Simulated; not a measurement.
# Ti_i (4-fold void) in TiO2 (Pbcn): charge-transition levels and formation energies, part 2 of 2

Aim: at which Fermi levels does Ti_i (4-fold void) in TiO2 (Pbcn) change its charge? The model is a cell of 96 host atoms with 1 Ti put in.

Place-levels on r2SCAN runs: charge-transition levels and formation energies with image-charge correction and potential alignment at the atomic sites; PAW set soft_1.

So far: Set-up; Charge states.

**3. Levels against the band edges, r2SCAN**

A charged cell interacts with its images and the background, and its potential has another zero than the host's. place-levels removes the first by a point-charge model, screened by the static dielectric constant since the ions have relaxed around the charge, and the second by comparing potentials at atoms far from the defect.

The host is a run of the defect-free crystal in the same cutoffs, grids and k-points, so that basis and sampling errors cancel in part in the differences. Its band edges come from a run of the primitive cell that searches the zone for them. The host is run in a cell of 24 atoms on a matching mesh. Chemical potentials are energies per atom of Ti (hcp), run with the same functional and cutoff.

levels.point.yaml

```yaml
host:
  run: host.point.run
  levels_from: { run: edges.point.run }
states: [q0.point.run, qp1_M1.point.run, qp2.point.run, qp3_M1.point.run, qp4.point.run, q0_M2.point.run, qp2_M2.point.run]
geometry_from:
  q0.point.run: q0.relax.run
  qp1_M1.point.run: qp1_M1.relax.run
  qp2.point.run: qp2.relax.run
  qp3_M1.point.run: qp3_M1.relax.run
  qp4.point.run: qp4.relax.run
  q0_M2.point.run: q0_M2.relax.run
  qp2_M2.point.run: qp2_M2.relax.run
  host.point.run: host.relax.run
chemical_potentials:
  Ti:
    energy: -2504.373567
    dataset: <sha256 of the dataset>
epsilon: [8.12, 6.56, 7.66]
static_epsilon: [96.87, 32.6, 88.33]
vertical:
  - { from: qp1_M1.point.run, to: qp1_M1.point_neutral.run }
  - { from: qp2.point.run, to: qp2.point_neutral.run }
  - { from: qp3_M1.point.run, to: qp3_M1.point_neutral.run }
  - { from: qp4.point.run, to: qp4.point_neutral.run }
  - { from: qp2_M2.point.run, to: qp2_M2.point_neutral.run }
```

On the command line:

```sh
$ dft place-levels levels.point.yaml -- --threads 5 --pin off --max-ram 37683MiB
```

Output:

```text
[... repeated set-up lines and file paths are left out, and long positions are rounded to six places ...]
(+4/+3) 2.621 eV above the valence edge, 0.425 eV under the conduction edge
(+3/+2) 2.704 eV above the valence edge, 0.342 eV under the conduction edge
(+2/+1) 2.957 eV above the valence edge, 0.089 eV under the conduction edge
(+1/0) 3.078 eV above the valence edge, in the conduction band
formation energy of charge +4: -12.324 eV with the Fermi level at the valence edge
formation energy of charge +3: -9.703 eV with the Fermi level at the valence edge
formation energy of charge +2: -6.999 eV with the Fermi level at the valence edge
formation energy of charge +1: -4.042 eV with the Fermi level at the valence edge
formation energy of charge 0: -0.964 eV with the Fermi level at the valence edge
vertical +1 to 0: no energy, since no alignment is typed
  the change from vertical[0].from (qp1_M1.point.run) to vertical[0].to (qp1_M1.point_neutral.run): by its potential at epsilon [8.12, 6.56, 7.66] it stands at 0.251 0.147 0.380, with an rms radius of about 6.4 Å (3.2 4.3 3.5 Å across the planes of the cell's [...]
vertical +2 to 0: no energy, since no alignment is typed
  the change from vertical[1].from (qp2.point.run) to vertical[1].to (qp2.point_neutral.run): by its potential at epsilon [8.12, 6.56, 7.66] it stands at 0.254 0.935 0.377, with an rms radius of about 6.4 Å (3.1 4.4 3.4 Å across the planes of the cell's [...]
vertical +3 to 0: no energy, since no alignment is typed
  the change from vertical[2].from (qp3_M1.point.run) to vertical[2].to (qp3_M1.point_neutral.run): by its potential at epsilon [8.12, 6.56, 7.66] it stands at 0.252 0.029 0.375, with an rms radius of about 5.8 Å (3.1 3.8 3.1 Å across the planes of the cell's [...]
vertical +4 to 0: no energy, since no alignment is typed
  the change from vertical[3].from (qp4.point.run) to vertical[3].to (qp4.point_neutral.run): by its potential at epsilon [8.12, 6.56, 7.66] it stands at 0.251 0.021 0.375, with an rms radius of about 5.6 Å (2.9 3.6 3.1 Å across the planes of the cell's [...]
vertical +2 to 0: no energy, since no alignment is typed
  the change from vertical[4].from (qp2_M2.point.run) to vertical[4].to (qp2_M2.point_neutral.run): by its potential at epsilon [8.12, 6.56, 7.66] it stands at 0.250 0.076 0.377, with an rms radius of about 5.6 Å (3.2 3.5 3.0 Å across the planes of the cell's [...]
  edges by r2scan of host.levels_from (edges.point.run), its mesh sampled to repeats of 27.28 Å (the valence edge +0.137 eV and the conduction edge -0.074 eV from those of the host's own run), gap 3.046 eV; the host is sampled to repeats of 26.72 Å
  the defect's cells are sampled to repeats of 26.72 Å, like sampling
  charge +4: -119232.9356 eV with its correction of +1.154 eV, at epsilon [96.87, 32.6, 88.33], aligned at sites: +0.1868 eV, mean over 58 atomic sites at or beyond 4.55 Å from the defect at [0.3124, 0.0622, 0.3785], with +0.000000 for the charge's moments [...]
  charge +3: -119221.7151 eV with its correction of +0.891 eV, at epsilon [96.87, 32.6, 88.33], aligned at sites: +0.2209 eV, mean over 58 atomic sites at or beyond 4.55 Å from the defect at [0.3124, 0.0622, 0.3785], with +0.000000 for the charge's moments [...]
  charge +2: -119210.4122 eV with its correction of +0.615 eV, at epsilon [96.87, 32.6, 88.33], aligned at sites: +0.2564 eV, mean over 58 atomic sites at or beyond 4.55 Å from the defect at [0.3124, 0.0622, 0.3785], with +0.000000 for the charge's moments [...]
  charge +1: -119198.8564 eV with its correction of +0.339 eV, at epsilon [96.87, 32.6, 88.33], aligned at sites: +0.3132 eV, mean over 58 atomic sites at or beyond 4.55 Å from the defect at [0.3124, 0.0622, 0.3785], with +0.018092 for the charge's moments [...]
  charge 0: +0.000 eV for its dipole among its images, +0.000 omitted
  charge +2: states[6] (qp2_M2.point.run) stands 0.146 eV higher, with a moment of 2.00 μB against 0.00
  charge 0: states[0] (q0.point.run) stands 0.078 eV higher, with a moment of 0.00 μB against 2.00
  states[0] (q0.point.run): levels filled in part (TS 0.002 eV): its energy is of no whole electron's
  of states[4] (qp4.point.run): it parts from the run at its places by a charge that spreads by about 3.6 Å along one vector (1.9 Å or more is wide), by its potential at epsilon [8.12, 6.56, 7.66], taken for that of held ions (one typed too small widens it), [...]
  of states[3] (qp3_M1.point.run): it parts from the run at its places by a charge that spreads by about 3.8 Å along one vector (1.9 Å or more is wide), by its potential at epsilon [8.12, 6.56, 7.66], taken for that of held ions (one typed too small widens [...]
  of states[2] (qp2.point.run): it parts from the run at its places by a charge that spreads by about 4.4 Å along one vector (1.9 Å or more is wide), by its potential at epsilon [8.12, 6.56, 7.66], taken for that of held ions (one typed too small widens it), [...]
  of states[1] (qp1_M1.point.run): it parts from the run at its places by a charge that spreads by about 4.3 Å along one vector (1.9 Å or more is wide), by its potential at epsilon [8.12, 6.56, 7.66], taken for that of held ions (one typed too small widens [...]
  of states[5] (q0_M2.point.run): its displacements don't fall off away from the defect: farther atoms stand 0.014 Å off the host's places. [...]
  of states[6] (qp2_M2.point.run): it parts from the run at its places by a charge that spreads by about 3.2 Å along one vector (1.6 Å or more is wide), by its potential at epsilon [8.12, 6.56, 7.66], taken for that of held ions (one typed too small widens [...]
  of vertical[0].from (qp1_M1.point.run): its displacements don't fall off away from the defect: farther atoms stand 0.016 Å off the host's places. [...]
  vertical[0].to (qp1_M1.point_neutral.run): levels filled in part (TS 0.008 eV): its energy is of no whole electron's
  of vertical[0].to (qp1_M1.point_neutral.run): its displacements don't fall off away from the defect: farther atoms stand 0.016 Å off the host's places. [...]
  of vertical[1].from (qp2.point.run): its displacements don't fall off away from the defect: farther atoms stand 0.017 Å off the host's places. [...]
  vertical[1].to (qp2.point_neutral.run): levels filled in part (TS 0.023 eV): its energy is of no whole electron's
  of vertical[1].to (qp2.point_neutral.run): its displacements don't fall off away from the defect: farther atoms stand 0.017 Å off the host's places. [...]
  of vertical[2].from (qp3_M1.point.run): its displacements don't fall off away from the defect: farther atoms stand 0.019 Å off the host's places. [...]
  vertical[2].to (qp3_M1.point_neutral.run): levels filled in part (TS 0.022 eV): its energy is of no whole electron's
  of vertical[2].to (qp3_M1.point_neutral.run): its displacements don't fall off away from the defect: farther atoms stand 0.019 Å off the host's places. [...]
  of vertical[3].from (qp4.point.run): its displacements don't fall off away from the defect: farther atoms stand 0.023 Å off the host's places. [...]
  vertical[3].to (qp4.point_neutral.run): levels filled in part (TS 0.021 eV): its energy is of no whole electron's
  of vertical[3].to (qp4.point_neutral.run): its displacements don't fall off away from the defect: farther atoms stand 0.023 Å off the host's places. [...]
  of vertical[4].from (qp2_M2.point.run): its displacements don't fall off away from the defect: farther atoms stand 0.018 Å off the host's places. [...]
  vertical[4].to (qp2_M2.point_neutral.run): levels filled in part (TS 0.013 eV): its energy is of no whole electron's
  of vertical[4].to (qp2_M2.point_neutral.run): its displacements don't fall off away from the defect: farther atoms stand 0.018 Å off the host's places. [...]
```

Elapsed: 0.99 s, on 5 threads of AMD EPYC 7R13 (Zen 3), shared host.

Levels between the charges placed, in eV above the valence top:

|  | gap (eV) | (+4/+3) | (+3/+2) | (+2/+1) | (+1/0) |
| --- | --- | --- | --- | --- | --- |
| r2SCAN | 3.05 | 2.62 | 2.70 | 2.96 | 3.08 |

Corrections by state:

```csv
charge,moment (μB),image terms and alignment (eV),band filling (eV),ε used,"over the lowest of its charge, as the program ranks them, band filling apart (eV)"
+4,0.0,1.154,-,"principal values (32.60, 88.33, 96.87)",0.000
+3,1.0,0.891,-,"principal values (32.60, 88.33, 96.87)",0.000
+2,0.0,0.615,-,"principal values (32.60, 88.33, 96.87)",0.000
+1,1.0,0.339,-,"principal values (32.60, 88.33, 96.87)",0.000
0,2.0,0.000,-,-,0.000
+2,2.0,0.621,-,"principal values (32.60, 88.33, 96.87)",0.146
0,0.0,0.000,-,-,0.078
```

The charged structures listed were also run neutral, and place-levels reads from each pair, by the potential or the spins, how wide the charge is by which they differ; that can be the carrier of either run.

```csv
charge,rms radius (Å),spread where it is widest against the cell (Å),wide from (Å),reading
+4,5.6,3.59,1.91,wide
+3,5.8,3.75,1.91,wide
+2,6.4,4.42,1.91,wide
+1,6.4,4.28,1.91,wide
```

The neutral runs of these pairs need not share the spin of the lowest neutral state, and very wide values only mean spread over the cell.

From the program's caveats on the states, each cut to its opening words:

- charge +4: it parts from the run at its places by a charge that spreads by about 3.6 Å along one vector (1.9 Å or more is wide), by its potential at epsilon [8.12, 6.56, [...]
- charge +4: its displacements don't fall off away from the defect: farther atoms stand 0.023 Å off the host's places
- charge +3 (1 μB): it parts from the run at its places by a charge that spreads by about 3.8 Å along one vector (1.9 Å or more is wide), by its potential at epsilon [8.12, 6.56, [...]
- charge +3 (1 μB): its displacements don't fall off away from the defect: farther atoms stand 0.019 Å off the host's places
- charge +3 (1 μB), +1 (1 μB), 0 (2 μB), +2 (2 μB): flagged: stability check not made
- charge +2: it parts from the run at its places by a charge that spreads by about 4.4 Å along one vector (1.9 Å or more is wide), by its potential at epsilon [8.12, 6.56, [...]
- charge +2: its displacements don't fall off away from the defect: farther atoms stand 0.017 Å off the host's places
- charge +1 (1 μB): it parts from the run at its places by a charge that spreads by about 4.3 Å along one vector (1.9 Å or more is wide), by its potential at epsilon [8.12, 6.56, [...]
- charge +1 (1 μB): its displacements don't fall off away from the defect: farther atoms stand 0.016 Å off the host's places
- charge 0 (2 μB): its displacements don't fall off away from the defect: farther atoms stand 0.014 Å off the host's places
- charge +2 (2 μB): it parts from the run at its places by a charge that spreads by about 3.2 Å along one vector (1.6 Å or more is wide), by its potential at epsilon [8.12, 6.56, [...]
- charge +2 (2 μB): its displacements don't fall off away from the defect: farther atoms stand 0.018 Å off the host's places

The host's formation energy from the elements is -3.318 eV per atom; it sets how far the chemical potentials can move.

Limit set by the element alone; other compounds of these elements are not counted. Chemical potentials from the elements' reference states: O 0.00 eV, Ti -9.95 eV. Formation energies (O-rich), with the Fermi level at the valence top and at the conduction bottom (gap 3.05 eV):

```
charge  at valence top (eV)  at conduction bottom (eV)  correction included (eV)
    +4                -2.37                       9.81                      1.15
    +3                 0.25                       9.39                      0.89
    +2                 2.96                       9.05                      0.61
    +1                 5.91                       8.96                      0.34
     0                 8.99                       8.99                      0.00
```

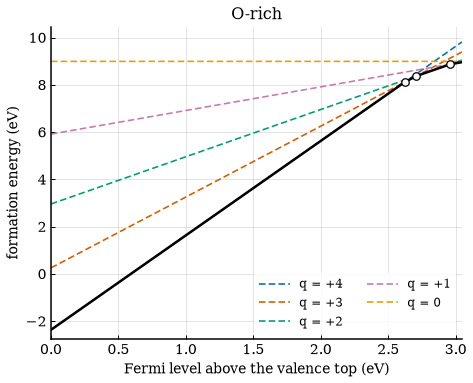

Formation energy against Fermi level; the thick line follows the lowest charge state and circles mark the transition levels.

Limit set by the element alone; other compounds of these elements are not counted. Chemical potentials from the elements' reference states: Ti 0.00 eV, O -4.98 eV. Formation energies (Ti-rich), with the Fermi level at the valence top and at the conduction bottom (gap 3.05 eV):

| charge | at valence top (eV) | at conduction bottom (eV) | correction included (eV) |
| --- | --- | --- | --- |
| +4 | -12.32 | -0.14 | 1.15 |
| +3 | -9.70 | -0.56 | 0.89 |
| +2 | -7.00 | -0.91 | 0.61 |
| +1 | -4.04 | -1.00 | 0.34 |
| 0 | -0.96 | -0.96 | 0.00 |

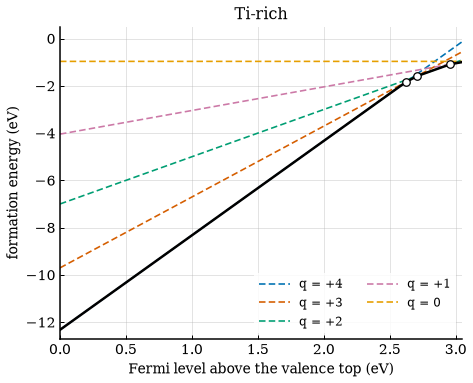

Formation energy against Fermi level; the thick line follows the lowest charge state and circles mark the transition levels.

The charge transition levels (eV, zero at the valence-band top of the host):

```
                    conduction bottom  valence top
Ti_i (4-fold void)               3.05         0.00
```

|  | level | energy (eV) |
| --- | --- | --- |
| Ti_i (4-fold void) | (+4/+3) | 2.62 |
| Ti_i (4-fold void) | (+3/+2) | 2.70 |
| Ti_i (4-fold void) | (+2/+1) | 2.96 |
| Ti_i (4-fold void) | (+1/0) | 3.08 |

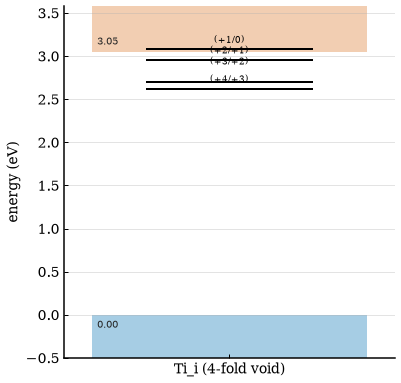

Charge transition levels. Shaded: valence and conduction bands.

**4. The same at the relaxations' own k-points**

The relaxations' own energies give the levels at their sampling, for comparison.

levels.relax_mesh.yaml

```yaml
host:
  run: host.relax.run
  levels_from: { run: edges.relax.run }
states: [q0.relax.run, qp1_M1.relax.run, qp2.relax.run, qp3_M1.relax.run, qp4.relax.run, q0_M2.relax.run, qp2_M2.relax.run]
chemical_potentials:
  Ti:
    energy: -2504.373567
    dataset: <sha256 of the dataset>
```

On the command line:

```sh
$ dft place-levels levels.relax_mesh.yaml -- --threads 5 --pin off --max-ram 37683MiB
```

Output:

```text
(+4/+3) 2.616 eV above the valence edge, 0.430 eV under the conduction edge
(+3/+2) 2.695 eV above the valence edge, 0.351 eV under the conduction edge
(+2/+1) 2.953 eV above the valence edge, 0.093 eV under the conduction edge
(+1/0) 3.066 eV above the valence edge, in the conduction band
formation energy of charge +4: -12.319 eV with the Fermi level at the valence edge
formation energy of charge +3: -9.703 eV with the Fermi level at the valence edge
formation energy of charge +2: -7.008 eV with the Fermi level at the valence edge
formation energy of charge +1: -4.055 eV with the Fermi level at the valence edge
formation energy of charge 0: -0.989 eV with the Fermi level at the valence edge
  edges by r2scan of host.levels_from (edges.relax.run), its mesh sampled to repeats of 27.28 Å (the valence edge +0.137 eV and the conduction edge -0.074 eV from those of the host's own run), gap 3.046 eV; the host is sampled to repeats of 13.36 Å
[... the lines on each state left out ...]
```

It took 0.32 s on 5 threads.

Levels between neighbouring charges, in eV above the valence top:

|  | gap (eV) | (+4/+3) | (+3/+2) | (+2/+1) | (+1/0) |
| --- | --- | --- | --- | --- | --- |
| one point at (¼, ¼, ¼) | 3.05 | 2.62 | 2.70 | 2.95 | 3.07 |
| a 2×2×2 shifted mesh | 3.05 | 2.62 | 2.70 | 2.96 | 3.08 |

Going from one point at (¼, ¼, ¼) to a 2×2×2 shifted mesh moves the levels that carry no band-filling term by up to 0.01 eV and formation energies against the elements by up to 0.02 eV.

**5. What came out**

```yaml
gap_of_the_host: 3.05 eV (r2SCAN)
level_plus_4_plus_3: 2.62 eV above the valence top
level_plus_3_plus_2: 2.70 eV above the valence top
level_plus_2_plus_1: 2.96 eV above the valence top
level_plus_1_over_0: 3.08 eV above the valence top, past the conduction bottom
lowest_of_the_charges_placed_just_above_the_valence_top_0p02_ev: +4
lowest_of_the_charges_placed_just_below_the_conduction_bottom_0p02_ev: +1
lowest_formation_energy_at_mid_gap_of_the_charges_run_o_rich: 3.72 eV
lowest_formation_energy_at_mid_gap_of_the_charges_run_ti_rich: -6.23 eV
```

**Reading.** Of the charges placed (0, +1, +2, +3 and +4), the lowest changes at 2.62 eV (+4/+3), 2.70 eV (+3/+2) and 2.96 eV (+2/+1) above the valence top, in a gap of 3.05 eV. (+2/+1) lies nearer to a band edge than the share of the finite-size correction in it (0.28 eV), and that correction holds for a localised charge alone. (+2/+1) and (+1/0) lie 0.09 and 0.03 eV from a band edge, less than the doubt on such levels. Charges above +4 and below 0 were not placed, so these runs say nothing of levels that involve them. States placed: +4 at 0 μB; +3 at 1 μB; +2 at 0 μB and 2 μB; +1 at 1 μB; 0 at 2 μB and 0 μB. Other spin states or structures, where not listed, weren't placed. The lowest formation energy (Ti-rich) is negative across the gap, so the defect would form by itself: these chemical potentials lie beyond what competing compounds allow, or the host is unstable against it. Going from one point at (¼, ¼, ¼) to a 2×2×2 shifted mesh moves the levels that carry no band-filling term by up to 0.01 eV and formation energies against the elements by up to 0.02 eV. Keep in mind: r2SCAN makes the gap too small and tends to spread out bound carriers; where a gas molecule sets a chemical potential or the host's formation energy, its binding is uncorrected.

[Logs are printed without paths, hosts, clocks, repeated set-up lines and the standing remarks that a program may print on its own settings, such as how far it seeks lower states.]

[Hosts, paths, dates, database ids (printed as entryN), source tags and the programs' standing remarks are cut or masked in the printed files.]

[Where a table of states has a column of steps, it counts the stored structures, which are thinned; the runs took as many ionic steps or more.]

[A defect's name tells the site on which it was built; relaxed atoms can leave that site.]

[For some hosts the program warned that the k-mesh of the response run may be too coarse for force constants and the static dielectric constant; such warnings are not shown here.]
